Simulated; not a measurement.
**Cost against accuracy in the optics of CdF2 (model structure)**

Settings are changed, step by step, from a base run on CdF2 (model structure). The cell was made here by substitution or stacking, whether or not such a phase is known.

Main program and level: unnamed code; DFT, PBE, plane-wave PAW, default files, scalar-relativistic, independent-particle optical response without local fields.

**1. Starting point**

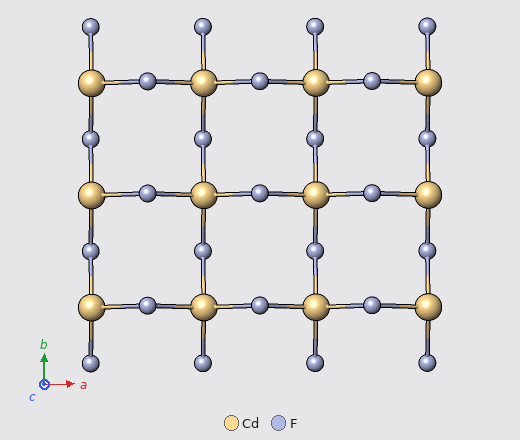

Start, viewed from above; cadmium orange, fluorine light blue. 3×3×1 cells are drawn. Some periodic images of atoms are drawn too.

The cell holds 3 atoms: 1 Cd and 2 F. Its edges and angles: a = 3.157 Å, b = 3.155 Å, c = 28.128 Å, α = 90.0°, β = 90.0°, γ = 89.9°. All Cl replaced by F in a single layer of CdCl2. Vacuum lies along c. The height across the vacuum is the one that the program set for its solve, not the one typed.

Structure file:

```cif
data_structure
_symmetry_space_group_name_H-M 'P 1'
_symmetry_Int_Tables_number 1
_cell_length_a 3.1574
_cell_length_b 3.1550
_cell_length_c 28.1284
_cell_angle_alpha 90.000
_cell_angle_beta 90.000
_cell_angle_gamma 89.909
_cell_volume 280.21
loop_
_atom_site_label
_atom_site_type_symbol
_atom_site_fract_x
_atom_site_fract_y
_atom_site_fract_z
_atom_site_occupancy
Cd1 Cd 0.00859 0.49801 0.33461 1
F2 F 0.00000 0.00000 0.29608 1
F3 F 0.50759 0.51475 0.37302 1
```

**2. Relaxation**

The structure was built or cut out here, so it is relaxed before any spectrum is computed.

This step: DFT, PBE, plane-wave PAW, default files, scalar-relativistic, relaxation.

Input file input.yaml:

```yaml
crystal:
  lattice:
    - [3.15743456, 0.0, 0.0]
    - [0.00502785, 3.15497897, 0.0]
    - [0.0, 0.0, 18.82076046]
  atoms:
    - { symbol: Cd, position: [0.00858746, 0.49800599, 0.50009281] }
    - { symbol: F, position: [0.0, 0.0, 0.44250487] }
    - { symbol: F, position: [0.50758646, 0.51474692, 0.55749513] }
  periodic: [true, true, false]
kpoints:
  mp_grid: { grid: [8, 8, 1] }
scf:
  occupations: { method: fermi_dirac, width: 0.05 }
hamiltonian:
  xc: pbe
  pseudopotentials: { kind: paw }
output:
  forces: true
  stress: true
relax:
  f_tol: 0.02
  max_steps: 50
  cell: {}
```

On the command line:

```console
$ dft run input.yaml --threads 4 --pin off --max-ram 8192MiB --backend cpu --events-out ev --progress --plain --runs-dir out
```

Numbers of over 12 decimals in the logs are rounded to 6 here.

The program printed:

```text
[...]
F+E_penalty+E_count = -9871.95630127 eV   max|allowed force component| = 2.192e-3 eV/Å   (the final SCF, on the basis selected at the relaxed cell)
  cell:  # Å, volume = 307.4136 Å³
    - [3.431425, 0.914834, 0]
    - [0.919586, 3.430121, 0]
    - [0, 0, 28.128408]
  atoms:
    - { symbol: Cd, position: [0.172070, 0.337592, 0.334577] }
    - { symbol: F, position: [-0.161272, 0.00423396, 0.299198] }
    - { symbol: F, position: [0.505376, 0.670927, 0.369940] }
[key lines of the parts left out:]
SCF converged after 6 iterations
Free energy (F): -9871.956301 eV
Fermi energy:    -6.789319 eV
P = ½ c Tr σ = 0.0104 N/m
```

Elapsed: 2 min, on 4 threads of Intel Xeon Platinum 8259CL at 2.50GHz (Skylake/Cascade Lake), shared host; peak memory 0.86 GiB; 7.4 min of CPU time.

With the open boundary the program solves in a cell lengthened to 28.1 Å along the normal; volumes below are of that cell.

The steps of the relaxation (22 of 28):

```csv
step,energy less that of the first step (eV),largest force component (eV/Å),volume (Å³)
1,0.0000,4.4510,280.21
2,-1.3927,1.2532,308.22
4,-1.6475,0.1192,341.77
5,-1.6502,0.1652,341.79
6,-1.6643,0.0638,337.07
7,-1.6773,0.2407,327.07
9,-1.8095,0.3200,297.86
10,-1.8967,0.3084,283.63
11,-1.9720,0.4330,271.65
13,-2.0253,0.0163,279.89
14,-2.0253,0.0006,280.11
15*,-2.1708,0.0079,280.11
16,-2.2666,0.0418,286.92
18,-2.3280,0.1827,302.05
19,-2.3369,0.0093,298.99
20,-2.3370,0.0003,299.00
22,-2.3997,0.0499,306.38
23,-2.4008,0.0019,306.48
24,-2.4005,0.0018,307.02
25,-2.4006,0.0003,306.89
27,-2.4074,0.0022,307.41
28*,-2.4076,0.0022,307.41
```

Relaxation steps marked * repeat the geometry before them on a plane-wave basis chosen anew for their cell, so energy and pressure can jump there. Other such steps can lie between the rows shown.

| cell as run | before | after | change |
| --- | --- | --- | --- |
| a (Å) | 3.157 | 3.551 | +12.5 % |
| b (Å) | 3.155 | 3.551 | +12.6 % |
| γ (°) | 89.91 | 60.06 | -33.2 % |

The atoms that moved most (Å, along periodic axes as changes of fractional coordinates times the final cell, across vacuum about the mean position):

| atom | dx | dy | dz | length |
| --- | --- | --- | --- | --- |
| Cd1 | 0.413 | -0.401 | -0.001 | 0.576 |
| F2 | -0.549 | -0.133 | 0.088 | 0.572 |
| F3 | 0.136 | 0.534 | -0.087 | 0.558 |

The relaxed structure:

```
Cd F
1.0
     3.43143    0.91483    0.00000
     0.91959    3.43012    0.00000
     0.00000    0.00000   28.12841
Cd F
1 2
Direct
  0.17207 0.33759 0.33458
  0.83873 0.00423 0.29920
  0.50538 0.67093 0.36994
```

The relaxation ends with a largest force component of 0.0022 eV/Å.

**3. Spectrum**

The spectrum is a sum over vertical transitions between filled and empty bands at the fixed density, so many empty bands are needed.

This step: DFT, PBE, plane-wave PAW, default files, scalar-relativistic, independent-particle optical response without local fields.

Input file input.yaml:

```yaml
crystal:
  lattice:
    - [3.4314250001, 0.9148337505, 0.0]
    - [0.919586417, 3.4301214125, 0.0]
    - [0.0, 0.0, 28.1284082774]
  atoms:
    - { symbol: Cd, position: [0.172069967, 0.3375915743, 0.3345768229] }
    - { symbol: F, position: [-0.161272087, 0.0042339623, 0.2991978191] }
    - { symbol: F, position: [0.50537604, 0.6709273734, 0.3699397227] }
  periodic: [true, true, false]
kpoints:
  mp_grid: { grid: [9, 9, 1] }
scf:
  occupations: { method: fixed }
hamiltonian:
  xc: pbe
  pseudopotentials: { kind: paw }
output:
  optics:
    e_range: [0, 15]
    de: 0.05
    sigma: 0.1
    nscf_kmesh: { grid: [16, 16, 1] }
    bands: { spectra_wanted_up_to: 15 }
```

The program printed:

```text
[...]
Crystal: 3 atoms, lattice volume = 307.414 Å³
Basis set: ecut = 420 eV, 5945 PW (Γ)
Bands: 21, of which v1, the nominal top of the filled ones, is band 17 counted from 1 (16 counted from 0)
[...]
k-points: 41 of 81 (time reversal used)
[...]
SCF 1 converged in 11 iterations: F = -9871.956471 eV  dr2 = 8.94e-13
[...]
SCF converged after 11 iterations
Free energy (F): -9871.956471 eV
[...]
Fermi energy:    -8.792397 eV
[...]
(head of the table of spectra)
# eps_inf(xx yy zz) = 1.276892 1.276896 1.222147
# eps_inf_bands = all
# eps_inf_summed_bands(xx yy zz) = 1.221317 1.221320 1.168086
# eps_inf_completed(xx yy zz) = 1.276892 1.276896 1.222147
# k_sum = mesh_cells
# eps2_relative_error = 0.0009
# eps_inf_relative_error = 0.0060
# f_sum_n_eff(xx yy zz) = 6.861812 6.861731 6.817364 of n_electrons = 34.000000
# f_sum_n_eff_momentum_only(xx yy zz) = 5.081214 5.081221 4.953563
# n_bands = 51
# n_bands_set_by = photon_energy
# valid_up_to_ev = 19.805273
# evaluated_top_ev = 123.500000
# all_electron_strengths = true
# band_completion = completed
# lanczos_steps = 9
# wanted_up_to_ev = 15.000000
# change_inside_cells = 0.0007 (estimated)
```

Run time: 1.9 min. Hardware: 4 threads; peak memory 3.1 GiB; 7.3 min of CPU time.

This step gave:

- static polarisability along x: 0.6198 Å
- onset (0.5 % absorbance, or the direct gap if higher): 4.903 eV
- strongest absorbance peak: 9.497 eV
- peak absorbance: 7.917 %
- least direct gap on the mesh: 3.870 eV
- bands summed: 51
- spectra valid up to: 19.81 eV
- program's estimate of the k-sum error in Im epsilon: 0.09 %
- electrons in the f-sum: 6.862

The absorbance of the free sheet, E ∥ x or y has structure finer than the step of the table below, so its rows give means over 1 eV, whole bins alone (the curve runs from 0 to 15 eV). Peaks (eV: height): 5.2: 2.90, 9.5: 7.92, 12.2: 5.12, 13.0: 4.09, 13.7: 4.60.

Absorbance of the free sheet, E ∥ x or y against photon energy; means over each step:

| photon energy (eV) | absorbance of the free sheet, E ∥ x or y (%) |
| --- | --- |
| 3 | 0 |
| 4 | 0.0713 |
| 5 | 1.50 |
| 6 | 2.23 |
| 7 | 2.12 |
| 8 | 2.64 |
| 9 | 4.50 |
| 10 | 3.38 |
| 11 | 2.32 |
| 12 | 3.81 |
| 13 | 3.31 |
| 14 | 3.79 |

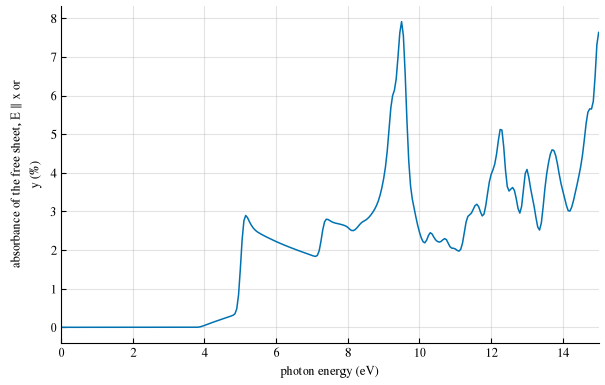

Absorbance of the free sheet, E ∥ x or y against photon energy.

**4. Uniaxial strain, x +4.0 %**

Deforming the cell changes overlaps and with them gaps and oscillator strengths.

Edit input.yaml of step 3 so:

```diff
@@ -2,4 +2,4 @@
   lattice:
-    - [3.4314250001, 0.9148337505, 0.0]
-    - [0.919586417, 3.4301214125, 0.0]
+    - [3.5686820001, 0.9148337505, 0.0]
+    - [0.9563698737, 3.4301214125, 0.0]
     - [0.0, 0.0, 28.1284082774]
@@ -11,3 +11,3 @@
 kpoints:
-  mp_grid: { grid: [9, 9, 1] }
+  mp_grid: { grid: [8, 9, 1] }
 scf:
```

The program printed:

```text
[...]
Crystal: 3 atoms, lattice volume = 319.710 Å³
Basis set: ecut = 420 eV, 6193 PW (Γ)
Bands: 21, of which v1, the nominal top of the filled ones, is band 17 counted from 1 (16 counted from 0)
[...]
k-points: 37 of 72 (time reversal used)
[...]
SCF 1 converged in 10 iterations: F = -9871.924386 eV  dr2 = 6.75e-12
[...]
SCF converged after 10 iterations
Free energy (F): -9871.924386 eV
[...]
Fermi energy:    -8.798449 eV
[...]
(head of the table of spectra)
# eps_inf(xx yy zz) = 1.281066 1.279408 1.220632
# eps_inf_bands = all
# eps_inf_summed_bands(xx yy zz) = 1.227391 1.225557 1.168324
# eps_inf_completed(xx yy zz) = 1.281066 1.279408 1.220632
# k_sum = mesh_cells
# eps2_relative_error = 0.0009
# eps_inf_relative_error = 0.0058
# f_sum_n_eff(xx yy zz) = 6.813799 6.798235 6.771171 of n_electrons = 34.000000
# f_sum_n_eff_momentum_only(xx yy zz) = 5.060023 5.063812 4.936031
# n_bands = 52
# n_bands_set_by = photon_energy
# valid_up_to_ev = 19.842064
# evaluated_top_ev = 123.400000
# all_electron_strengths = true
# band_completion = completed
# lanczos_steps = 9
# wanted_up_to_ev = 15.000000
# change_inside_cells = 0.0007 (estimated)
```

Elapsed: 1.8 min, on 4 threads; peak memory 3.2 GiB.

This step gave:

```
static polarisability along x                         : 0.6291 Å
onset (0.5 % absorbance, or the direct gap if higher) : 4.632 eV
strongest absorbance peak                             : 14.66 eV
peak absorbance                                       : 7.158 %
least direct gap on the mesh                          : 3.744 eV
bands summed                                          : 52
spectra valid up to                                   : 19.84 eV
electrons in the f-sum                                : 6.814
```

The atoms keep their fractional positions in the strained cell; they aren't relaxed.

The static polarisability goes from 0.620 to 0.629 Å, the least direct gap goes from 3.87 to 3.74 eV and the onset goes from 4.90 to 4.63 eV, at about the same cost.

**5. Outcome**

- static polarisability along x: 0.620 Å
- onset (0.5 % absorbance, or the direct gap if higher): 4.90 eV
- strongest absorbance peak: 9.50 eV
- peak absorbance: 7.92 %

**Reading.** The static polarisability moves in “uniaxial strain, x +4.0 %” (+2 %). The absorbance passes 0.5 % only at 4.90 eV, 1.03 eV above the least direct gap: the lowest transitions are weak or forbidden for this polarisation, or few states take part. Excitons and phonon-assisted transitions are missing, and so are local fields; PBE gaps are as a rule too small, which pulls the onset down and the polarisability up. In the base run ε includes the program's bounded estimate of what the bands above those summed add. In the base run the cell is 28.1 Å high, and the in-plane polarisability is (ε − 1) times that height over 4π; a run in another cell uses its own height.

[Logs are printed without paths, hosts, clocks, repeated set-up lines and the standing remarks that a program may print on its own settings, such as how far it seeks lower states.]

[Hosts, paths, dates, database ids (printed as entryN), source tags and the programs' standing remarks are cut or masked in the printed files.]
